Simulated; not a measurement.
# Co3Sn2S2 (R-3m): equation of state, part 4 of 4

Aim: the bulk modulus of Co3Sn2S2 (R-3m) from energies at several volumes around the relaxed one, with shape and atoms relaxed at each.

DFT PBE, scalar-relativistic, plane waves, PAW. Spin polarisation is switched off on purpose; where the compound carries moments, volume, stiffness and gap are then not the real material's.

### 5 Scaling the volume by 1.040

The input, input.yaml:

```yaml
crystal:
  lattice:
    - [2.7252276323, 1.5734109071, 4.4504416289]
    - [-2.7252276323, 1.5734109071, 4.4504416289]
    - [0.0, -3.1468218143, 4.4504416289]
  atoms:
    - { symbol: Co, position: [0.0, 0.0, 0.5] }
    - { symbol: Co, position: [0.5, 0.0, 0.0] }
    - { symbol: Co, position: [0.0, 0.5, 0.0] }
    - { symbol: Sn, position: [0.5, 0.5, 0.5] }
    - { symbol: Sn, position: [0.0, 0.0, 0.0] }
    - { symbol: S, position: [0.2795772422, 0.2795772422, 0.2795772422] }
    - { symbol: S, position: [0.7204227578, 0.7204227578, 0.7204227578] }
basis:
  ecutwfc: 420
  ecutrho_ratio: 4
kpoints:
  mp_grid: { grid: [8, 8, 8] }
hamiltonian:
  xc: pbe
scf:
  occupations: { method: gaussian, width: 0.05 }
output:
  forces: true
  stress: true
  eigenvalues: true
relax:
  f_tol: 0.01
  max_steps: 40
  cell: { stress_tol: 0.1, fix: [volume] }
```

The run is started by

```console
$ dft run input.yaml --threads 1 --pin off --max-ram 2560MiB --backend cpu --events-out ev --progress --plain --runs-dir out
```

Log:

```text
Warning: RAYON_NUM_THREADS=1 ignored (pool sized by the plan → 1); use --threads N
Engine: dft, x86_64-unknown-linux-gnu
Pseudopotentials: kind: paw
Pseudopotential: Co, paw, valence charge 17, recommended cutoff 420 eV (normal), Co.paw
Pseudopotential: Sn, paw, valence charge 14, recommended cutoff 420 eV (normal), Sn.paw
Pseudopotential: S, paw, valence charge 6, recommended cutoff 420 eV (normal), S.paw
Functional definition: PBE
  parameter kappa = 0.804
  parameter beta = 0.06672455060314922
  exchange = pbe_x(kappa = kappa, mu = beta*pi^2/3)
  correlation = pbe_c(beta = beta)
Crystal: 7 atoms, lattice volume = 114.498 Å³
Basis set: ecut = 420 eV, 2229 PW (Γ), exchange–correlation on 80×80×80 points (8 copies of the dense FFT grid, shifted against one another)
Bands: 55, of which v1, the nominal top of the filled ones, is band 46 counted from 1 (45 counted from 0)
Symmetry: 12 space group operations
Space group: R-3m (ITA 166), of the structure as read, at distance tolerance 4.9e-5 Å
k-points: 65 of 512
Non-local potential: Co, projectors of the file, l = 0: 3, l = 1: 2, l = 2: 3, l = 3: 1
Non-local potential: Sn, projectors of the file, l = 0: 2, l = 1: 2, l = 2: 2, l = 3: 2
Non-local potential: S, projectors of the file, l = 0: 2, l = 1: 2, l = 2: 2
PAW form: soft (Blöchl's): semilocal exchange-correlation on the pseudo side does not see the compensation charge
PAW one-centre angular grid: Co, 590 points (default); XC on 64 Gauss nodes
PAW one-centre angular grid: Sn, 590 points (default); XC on 64 Gauss nodes
PAW one-centre angular grid: S, 110 points (default); XC on 64 Gauss nodes
Initial density: superposition of atomic densities (neutral atoms: chi_scale 0, normalization atom), corrected by the library's trained network
Initial wavefunctions: pseudopotential atomic-orbital guess
Functional: x = pbe(κ = 0.804, μ = 0.2195149727645171), c = pbe(β = 0.06672455060314922)
SCF iter   1: F=—  HF=-29233.300856 eV  |F-HF|=—  |Δ(HF+E_count)|=         —  Δρ=3.32e-3  dr2=5.49e-3  ethr=1.77e-3  ⟨swp⟩=6.6  Hψ=13635  notcnv=0  defer=12
preconditioner: auto → Kerker (q_TF=auto, 2.626 Å⁻¹)  [metal: Δε(μ)=0.015 eV  Ē_g=12.008 eV  σ=0.050 eV  W_gap=0.17  n_scr=26 (ndim 8)  ℏωp=28.4 eV  f_vac=0.000  D(μ)=8.93/eV (n_scr^D=112)]
SCF iter   2: F=—  HF=-29233.299279 eV  |F-HF|=—  |Δ(HF+E_count)|=   1.58e-3  Δρ=1.56e-3  dr2=2.11e-3  ethr=6.04e-6  ⟨swp⟩=2.0  Hψ=5769  notcnv=0  defer=65
SCF iter   3: F=—  HF=-29233.299502 eV  |F-HF|=—  |Δ(HF+E_count)|=   2.23e-4  Δρ=5.67e-4  dr2=5.05e-4  ethr=2.32e-6  ⟨swp⟩=2.0  Hψ=4809  notcnv=0  defer=65
SCF iter   4: F=—  HF=-29233.299447 eV  |F-HF|=—  |Δ(HF+E_count)|=   5.45e-5  Δρ=1.83e-4  dr2=7.70e-5  ethr=5.55e-7  ⟨swp⟩=1.3  Hψ=3562  notcnv=0  defer=65
SCF iter   5: F=—  HF=-29233.299449 eV  |F-HF|=—  |Δ(HF+E_count)|=   1.58e-6  Δρ=1.12e-4  dr2=1.59e-5  ethr=8.46e-8  ⟨swp⟩=2.0  Hψ=4610  notcnv=0  defer=65
SCF iter   6: F=—  HF=-29233.299447 eV  |F-HF|=—  |Δ(HF+E_count)|=   1.55e-6  Δρ=4.56e-5  dr2=1.53e-6  ethr=1.74e-8  ⟨swp⟩=2.4  Hψ=5177  notcnv=0  defer=65
SCF iter   7: F=—  HF=-29233.299447 eV  |F-HF|=—  |Δ(HF+E_count)|=   2.11e-7  Δρ=1.09e-5  dr2=1.13e-7  ethr=1.68e-9  ⟨swp⟩=2.2  Hψ=4585  notcnv=0  defer=65
SCF iter   8: F=-29233.299447 eV  HF=-29233.299447 eV  |F-HF|=1.81e-8  |Δ(HF+E_count)|=   3.72e-8  Δρ=6.43e-6  dr2=3.37e-8  ethr=1.10e-10  ⟨swp⟩=8.8  Hψ=14411  notcnv=0
SCF 1 converged in 8 iterations: F = -29233.299447 eV  dr2 = 3.37e-8
relax step   1: F+E_penalty+E_count = -29233.29944723 eV  Δ(F+E_penalty+E_count) = +0.000e0 eV  max|allowed force component| = 2.367e-1 eV/Å  Δτ_max = 0.0000 Å  P = -4.078 GPa  Ω = 114.498 Å³  fix = [volume]  reactions: volume -4.078 GPa  (8 SCF iters, dr2 threshold 1.00e-7 eV, accepted)
Initial density: handed on by an earlier stage of this run
Initial wavefunctions: those handed on with the density
iter 1 solved again at ethr=1.73e-7 eV; its pass at ethr=3.10e-3 eV (dr2=1.57e-4 eV) is discarded
SCF iter   1: F=—  HF=-29233.302144 eV  |F-HF|=—  |Δ(HF+E_count)|=         —  Δρ=4.60e-4  dr2=1.68e-4  ethr=1.73e-7  ⟨swp⟩=2.2  Hψ=15243  notcnv=0
preconditioner: auto → Kerker (q_TF=auto, 2.626 Å⁻¹)  [metal: Δε(μ)=0.006 eV  Ē_g=12.022 eV  σ=0.050 eV  W_gap=0.07  n_scr=26 (ndim 8)  ℏωp=28.4 eV  f_vac=0.000  D(μ)=9.11/eV (n_scr^D=112)]
SCF iter   2: F=—  HF=-29233.302127 eV  |F-HF|=—  |Δ(HF+E_count)|=   1.71e-5  Δρ=2.65e-4  dr2=6.54e-5  ethr=1.73e-7  ⟨swp⟩=1.0  Hψ=3576  notcnv=0
SCF iter   3: F=—  HF=-29233.302113 eV  |F-HF|=—  |Δ(HF+E_count)|=   1.40e-5  Δρ=5.59e-5  dr2=3.94e-6  ethr=7.18e-8  ⟨swp⟩=2.1  Hψ=4397  notcnv=0
iter 4 did not close the SCF: its close was put off for the readings that it lacked (scf_convergence_deferred on its scf_iter line)
SCF iter   4: F=-29233.302111 eV  HF=-29233.302112 eV  |F-HF|=4.16e-7  |Δ(HF+E_count)|=   1.00e-6  Δρ=2.18e-5  dr2=5.78e-7  ethr=4.33e-9  ⟨swp⟩=2.3  Hψ=4874  notcnv=0
iter 5 did not close the SCF: its close was put off for the readings that it lacked (scf_convergence_deferred on its scf_iter line)
SCF iter   5: F=-29233.302111 eV  HF=-29233.302111 eV  |F-HF|=8.38e-8  |Δ(HF+E_count)|=   1.27e-7  Δρ=8.75e-6  dr2=1.12e-7  ethr=6.35e-10  ⟨swp⟩=2.4  Hψ=5634  notcnv=0
SCF iter   6: F=-29233.302111 eV  HF=-29233.302111 eV  |F-HF|=1.62e-8  |Δ(HF+E_count)|=   3.54e-8  Δρ=3.90e-6  dr2=1.75e-8  ethr=1.23e-10  ⟨swp⟩=2.4  Hψ=11560  notcnv=0
SCF 2 converged in 6 iterations: F = -29233.302111 eV  dr2 = 1.75e-8
relax step   2: F+E_penalty+E_count = -29233.30211143 eV  Δ(F+E_penalty+E_count) = -2.664e-3 eV  max|allowed force component| = 9.245e-2 eV/Å  Δτ_max = 0.0087 Å  P = -3.797 GPa  Ω = 114.498 Å³  energy of the carried Pulay correction = +2.636e-15 eV  fix = [volume]  reactions: volume -3.797 GPa  (6 SCF iters, dr2 threshold 7.00e-7 eV, accepted)
iter 1 solved again at ethr=7.42e-8 eV; its pass at ethr=3.10e-3 eV (dr2=6.75e-5 eV) is discarded
SCF iter   1: F=—  HF=-29233.302725 eV  |F-HF|=—  |Δ(HF+E_count)|=         —  Δρ=3.26e-4  dr2=8.82e-5  ethr=7.42e-8  ⟨swp⟩=3.0  Hψ=15484  notcnv=0
preconditioner: auto → Kerker (q_TF=auto, 2.626 Å⁻¹)  [metal: Δε(μ)=0.011 eV  Ē_g=12.029 eV  σ=0.050 eV  W_gap=0.13  n_scr=26 (ndim 8)  ℏωp=28.4 eV  f_vac=0.000  D(μ)=9.15/eV (n_scr^D=112)]
SCF iter   2: F=—  HF=-29233.302718 eV  |F-HF|=—  |Δ(HF+E_count)|=   7.05e-6  Δρ=1.81e-4  dr2=3.35e-5  ethr=7.42e-8  ⟨swp⟩=1.0  Hψ=3575  notcnv=0
SCF iter   3: F=—  HF=-29233.302709 eV  |F-HF|=—  |Δ(HF+E_count)|=   8.83e-6  Δρ=3.23e-5  dr2=2.09e-6  ethr=3.69e-8  ⟨swp⟩=2.4  Hψ=4736  notcnv=0
iter 4 did not close the SCF: its close was put off for the readings that it lacked (scf_convergence_deferred on its scf_iter line)
SCF iter   4: F=-29233.302708 eV  HF=-29233.302708 eV  |F-HF|=1.87e-7  |Δ(HF+E_count)|=   5.79e-7  Δρ=1.32e-5  dr2=2.59e-7  ethr=2.30e-9  ⟨swp⟩=2.4  Hψ=4611  notcnv=0
iter 5 did not close the SCF: its close was put off for the readings that it lacked (scf_convergence_deferred on its scf_iter line)
SCF iter   5: F=-29233.302708 eV  HF=-29233.302708 eV  |F-HF|=3.99e-8  |Δ(HF+E_count)|=   6.76e-8  Δρ=7.13e-6  dr2=4.70e-8  ethr=2.84e-10  ⟨swp⟩=2.0  Hψ=4899  notcnv=0
SCF iter   6: F=-29233.302708 eV  HF=-29233.302708 eV  |F-HF|=5.63e-9  |Δ(HF+E_count)|=   5.59e-9  Δρ=3.55e-6  dr2=7.19e-9  ethr=5.17e-11  ⟨swp⟩=1.9  Hψ=10636  notcnv=0
SCF 3 converged in 6 iterations: F = -29233.302708 eV  dr2 = 7.19e-9
relax step   3: F+E_penalty+E_count = -29233.30270828 eV  Δ(F+E_penalty+E_count) = -5.968e-4 eV  max|allowed force component| = 7.814e-4 eV/Å  Δτ_max = 0.0049 Å  P = -3.618 GPa  Ω = 114.498 Å³  energy of the carried Pulay correction = +3.611e-17 eV  fix = [volume]  reactions: volume -3.618 GPa  (6 SCF iters, dr2 threshold 5.34e-7 eV, accepted)
Initial wavefunctions: pseudopotential atomic-orbital guess (no wavefunctions were taken with the density)
iter 1 solved again at ethr=3.33e-7 eV; its pass at ethr=3.10e-3 eV (dr2=3.03e-4 eV) is discarded
SCF iter   1: F=—  HF=-29233.302711 eV  |F-HF|=—  |Δ(HF+E_count)|=         —  Δρ=3.53e-6  dr2=8.20e-9  ethr=3.33e-7  ⟨swp⟩=3.0  Hψ=22692  notcnv=0
eigensolver tolerance schedule: the retry pair's looser diagonalisation over-reported the residual by 36964.26 of it (diagonalisation noise at an unbounded share of the residual, at the tolerance the schedule requests for it); recorded, not acted on — ethr = c·dr2/N_el stays at c = 1.0e-1
preconditioner: auto → Kerker (q_TF=auto, 2.626 Å⁻¹)  [metal: Δε(μ)=0.012 eV  Ē_g=12.029 eV  σ=0.050 eV  W_gap=0.13  n_scr=26 (ndim 8)  ℏωp=28.4 eV  f_vac=0.000  D(μ)=9.14/eV (n_scr^D=112)]
SCF iter   2: F=—  HF=-29233.302718 eV  |F-HF|=—  |Δ(HF+E_count)|=   7.11e-6  Δρ=9.68e-7  dr2=1.77e-9  ethr=9.01e-12  ⟨swp⟩=3.3  Hψ=8790  notcnv=0
SCF iter   3: F=—  HF=-29233.302718 eV  |F-HF|=—  |Δ(HF+E_count)|=  1.49e-10  Δρ=5.66e-7  dr2=8.78e-10  ethr=1.94e-12  ⟨swp⟩=1.0  Hψ=3575  notcnv=0
iter 4 did not close the SCF: its close was put off for the readings that it lacked (scf_convergence_deferred on its scf_iter line)
SCF iter   4: F=-29233.302718 eV  HF=-29233.302718 eV  |F-HF|=4.73e-11  |Δ(HF+E_count)|=  1.60e-10  Δρ=1.79e-7  dr2=7.48e-11  ethr=1.00e-12  ⟨swp⟩=2.0  Hψ=4347  notcnv=0
iter 5 did not close the SCF: its close was put off for the readings that it lacked (scf_convergence_deferred on its scf_iter line)
SCF iter   5: F=-29233.302718 eV  HF=-29233.302718 eV  |F-HF|=7.28e-12  |Δ(HF+E_count)|=  7.28e-12  Δρ=5.88e-8  dr2=4.58e-12  ethr=1.00e-12  ⟨swp⟩=1.0  Hψ=3575  notcnv=0
iter 6 did not close the SCF: its close was put off for the readings that it lacked (scf_convergence_deferred on its scf_iter line)
SCF iter   6: F=-29233.302718 eV  HF=-29233.302718 eV  |F-HF|=1.09e-11  |Δ(HF+E_count)|=    0.00e0  Δρ=2.35e-8  dr2=4.90e-13  ethr=1.00e-12  ⟨swp⟩=1.0  Hψ=3575  notcnv=0
iter 7 did not close the SCF: its close was put off for the readings that it lacked (scf_convergence_deferred on its scf_iter line)
SCF iter   7: F=-29233.302718 eV  HF=-29233.302718 eV  |F-HF|=1.09e-11  |Δ(HF+E_count)|=  3.64e-12  Δρ=8.65e-9  dr2=7.81e-14  ethr=1.00e-12  ⟨swp⟩=1.0  Hψ=3575  notcnv=0
SCF iter   8: F=-29233.302718 eV  HF=-29233.302718 eV  |F-HF|=0.00e0  |Δ(HF+E_count)|=    0.00e0  Δρ=3.14e-9  dr2=8.55e-15  ethr=1.00e-12  ⟨swp⟩=1.0  Hψ=7410  notcnv=0
SCF 4 converged in 8 iterations: F = -29233.302718 eV  dr2 = 8.55e-15
relax step   4: F+E_penalty+E_count = -29233.30271829 eV  Δ(F+E_penalty+E_count) = -1.001e-5 eV  max|allowed force component| = 7.675e-4 eV/Å  Δτ_max = 0.0000 Å  P = -3.619 GPa  Ω = 114.498 Å³  fix = [volume]  reactions: volume -3.619 GPa  stress off target by 3.98e-2 GPa on what of the cell is left free  SCF on the basis re-selected at this cell (its energy is not comparable with the rows above)  (8 SCF iters)
basis re-selected at this cell: Δ(F+E_penalty+E_count) = -1.001e-5 eV, ΔP = -0.000 GPa vs the last step (what re-selecting the basis moved, of the pressure what is left beyond the Pulay correction that the steps carried, after the strain that the cell walked since its last selection, with what the two solves' SCF thresholds leave and, on support functions, any second-order correction that the steps lacked; it is no measure of the basis error at this ecutwfc). This SCF's stress stands 3.98e-2 GPa from its target on what of the cell is left free (relax.cell.stress_tol is 1.00e-1 GPa) and its largest allowed force component is 7.67e-4 eV/Å (relax.f_tol is 1.00e-2 eV/Å): within both
SCF converged after 8 iterations
Free energy (F): -29233.302718 eV
Harris-Foulkes:  -29233.302718 eV  (|F-HF|=0.00e0)
Internal energy: -29233.291298 eV  (E = F + TS)
E sigma→0 (E₀):  -29233.297008 eV
Entropy (-TS):   -0.011420 eV (-1.631 meV/atom)
Fermi energy:    13.207378 eV
--- Per-component energies (eV) ---
  E_band       = -1039.870199
  E_kinetic    = 1953.462705
  E_local      = -13735.720538  (includes V_loc(G=0)·N_el)
  E_nonlocal   = 1368.161937
  E_hartree    = 6281.058738
  E_xc         = -1435.641348
  E_vxc        = -982.247545  (∫ρ·V_xc dr)
  E_paw        = -14030.020357  (= ΣΔE_a)
  E_vpaw       = -2205.644457  (= ΣTr[D̂ρ^β])
  E_aug_tail   = 0.000229  (compensation charges beyond the density's cutoff)
  E_ewald      = -9634.592664
  E_smearing   = -0.011420  (= −TS)
  E_closure    = -0.000000  (closes the sum)
  Σ components = -29233.302718   (vs F -29233.302718, Δ=0.00e0)
--- Forces (eV/Å), atoms counted from 1 ---
  atom   1  Co    -0.00000000    -0.00000000     0.00000000
  atom   2  Co     0.00000000    -0.00000000    -0.00000000
  atom   3  Co    -0.00000000    -0.00000000     0.00000000
  atom   4  Sn     0.00000000     0.00000000     0.00000000
  atom   5  Sn    -0.00000000     0.00000000     0.00000000
  atom   6  S     -0.00000000     0.00000000    -0.00076749
  atom   7  S      0.00000000    -0.00000000     0.00076749
  max |Σ_I F_I| component: 5.78e-19 eV/Å
--- Stress (GPa, compression-positive) ---
       -3.598621       0.000000      -0.000000
        0.000000      -3.598621       0.000000
       -0.000000       0.000000      -3.658332
  P = ⅓ Tr σ = -3.6185 GPa (-36.185 kbar)
--- Band table (eV; the first three rows and the last of 65) ---
  k-point 0: bands = ["-81.5977", "-81.5891", "-81.5891", "-45.2960", "-45.2414", "-45.2414", "-44.7892", "-44.7579", "-44.7579", "-44.7152", "-44.7152", "-44.6898", "-8.5292", "-8.5292", "-8.5090", "-8.4573", "-8.4573", "-8.4178", "-8.4178", "-8.4020", "-8.3332", "-8.3332", "-1.7403", "-0.0885", "4.8486", "6.6266", "7.1561", "7.3323", "7.3323", "8.6436", "9.3167", "9.3167", "10.4981", "10.6551", "10.6551", "10.7632", "10.7632", "11.1839", "11.5169", "11.5169", "11.8922", "11.8922", "12.3318", "12.4223", "12.4223", "13.1424", "13.3529", "13.4442", "13.4442", "13.8390", "16.3607", "16.3607", "16.9696", "16.9798", "16.9798"]
  k-point 1: bands = ["-81.5974", "-81.5893", "-81.5891", "-45.2941", "-45.2431", "-45.2413", "-44.7880", "-44.7585", "-44.7572", "-44.7160", "-44.7149", "-44.6909", "-8.5287", "-8.5284", "-8.5083", "-8.4557", "-8.4553", "-8.4191", "-8.4189", "-8.4018", "-8.3336", "-8.3329", "-1.6765", "-0.1454", "4.8215", "6.4410", "7.1627", "7.3455", "7.3569", "8.5997", "9.1477", "9.4088", "10.4067", "10.5476", "10.5619", "10.8215", "10.8707", "11.3018", "11.5282", "11.5839", "11.9351", "12.0096", "12.3274", "12.4478", "12.4492", "13.1795", "13.3782", "13.5036", "13.7461", "13.9305", "16.0533", "16.1801", "16.7467", "17.3974", "17.4764"]
  k-point 2: bands = ["-81.5966", "-81.5902", "-81.5891", "-45.2887", "-45.2479", "-45.2412", "-44.7848", "-44.7603", "-44.7554", "-44.7181", "-44.7139", "-44.6938", "-8.5273", "-8.5265", "-8.5064", "-8.4513", "-8.4499", "-8.4230", "-8.4223", "-8.4014", "-8.3346", "-8.3322", "-1.4933", "-0.3116", "4.7715", "5.9165", "7.1801", "7.4429", "7.6792", "8.4143", "8.7513", "9.5180", "10.2608", "10.4321", "10.4921", "10.7970", "11.0115", "11.4564", "11.6254", "11.6953", "12.0312", "12.2137", "12.3045", "12.4545", "12.5143", "13.3086", "13.3193", "13.7193", "14.0087", "14.7393", "15.6885", "15.9163", "16.6060", "18.2554", "18.3579"]
  k-point 64: bands = ["-81.5978", "-81.5891", "-81.5891", "-45.2960", "-45.2414", "-45.2414", "-44.7894", "-44.7579", "-44.7579", "-44.7152", "-44.7152", "-44.6898", "-8.5233", "-8.5233", "-8.5082", "-8.4356", "-8.4356", "-8.4304", "-8.4304", "-8.3987", "-8.3390", "-8.3390", "-0.9058", "-0.8535", "4.3125", "5.5360", "7.5617", "7.5617", "8.2370", "8.2370", "8.4515", "9.3050", "9.4980", "10.4265", "10.4265", "10.8176", "10.8176", "11.2533", "11.9586", "11.9586", "12.3061", "12.3876", "12.3876", "12.7991", "12.7991", "13.1407", "13.5953", "13.5953", "14.4436", "15.5053", "16.5364", "16.5364", "17.0218", "19.0963", "19.2393"]
--- Relaxed structure (3 steps of the walk, 3 accepted, 1 SCFs on fresh bases) ---
  F+E_penalty+E_count = -29233.30271829 eV   max|allowed force component| = 7.675e-4 eV/Å   (the final SCF, on the basis selected at the relaxed cell)
  cell:  # Å, volume = 114.4984 Å³
    - [2.7254641784762983, 1.573547477093309, 4.449669144578306]
    - [-2.7254641784762983, 1.573547477093309, 4.449669144578306]
    - [5.720957056570872e-33, -3.14709495423661, 4.449669144560628]
  atoms:
    - { symbol: Co, position: [0.0, 0.0, 0.5] }
    - { symbol: Co, position: [0.5, 2.7755575615628914e-17, 0.0] }
    - { symbol: Co, position: [2.7755575615628914e-17, 0.5, 0.0] }
    - { symbol: Sn, position: [0.5, 0.5, 0.5] }
    - { symbol: Sn, position: [6.496446947051859e-20, 6.49644694705186e-20, 6.496446946948636e-20] }
    - { symbol: S, position: [0.2785616057012809, 0.2785616057012809, 0.2785616057012809] }
    - { symbol: S, position: [0.7214383942987189, 0.7214383942987189, 0.7214383942987189] }
```

Run time: 48 s. Hardware: 1 thread of AMD EPYC 9R14 (Zen 4), shared host; peak memory 0.69 GiB.

How the relaxation went:

```csv
step,energy from step 1 (meV/atom),largest force component (eV/Å),pressure (GPa),volume (Å³/atom)
1,0.0,0.237,-4.08,16.357
2,-0.4,0.092,-3.80,16.357
3,-0.5,0.001,-3.62,16.357
4,-0.5,0.001,-3.62,16.357
```

Step 1 is the start. Step 4 repeats the geometry before it on a plane-wave basis chosen anew for the final cell, which leaves the energy as it was.

In short: volume 16.357 Å³/atom, pressure -3.62 GPa, a metal on this mesh.

### 6 The fit

Energies have the smearing extrapolated to zero and count from the lowest point.

```csv
volume (Å³/atom),energy (meV/atom),pressure (GPa),gap (eV)
15.099,8.68,4.67,metal
15.413,2.05,2.18,metal
15.728,0.00,-0.02,metal
16.042,1.99,-1.94,metal
16.357,7.51,-3.62,metal
```

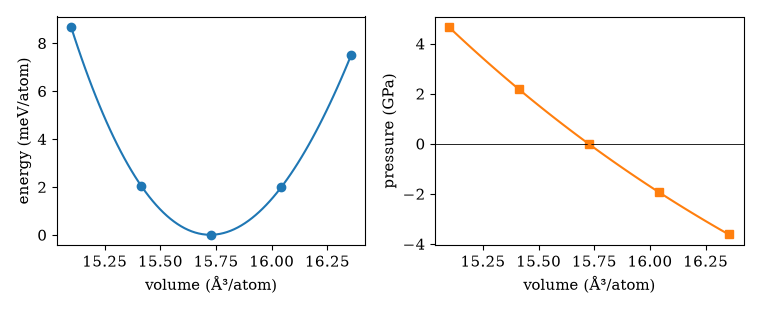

Energy and pressure against volume; lines are the Birch–Murnaghan fit to the energies.

### 7 Outcome

The summary covers parts 1 to 4.

| quantity | value |
| --- | --- |
| V0 | 15.724 Å³/atom |
| B0 | 103 GPa |
| B0′ | 5.4 |
| scatter of the fit | 0.003 meV/atom |

What this shows: A third-order Birch–Murnaghan fit puts the minimum at 15.72 Å³/atom with a bulk modulus of 103 GPa. One per cent of compression takes about 1.0 GPa. These are values at 0 K without zero-point motion. Spin polarisation wasn't allowed in this run. Spin–orbit coupling is left out, though the cell holds Sn; it can open a gap where p bands cross.
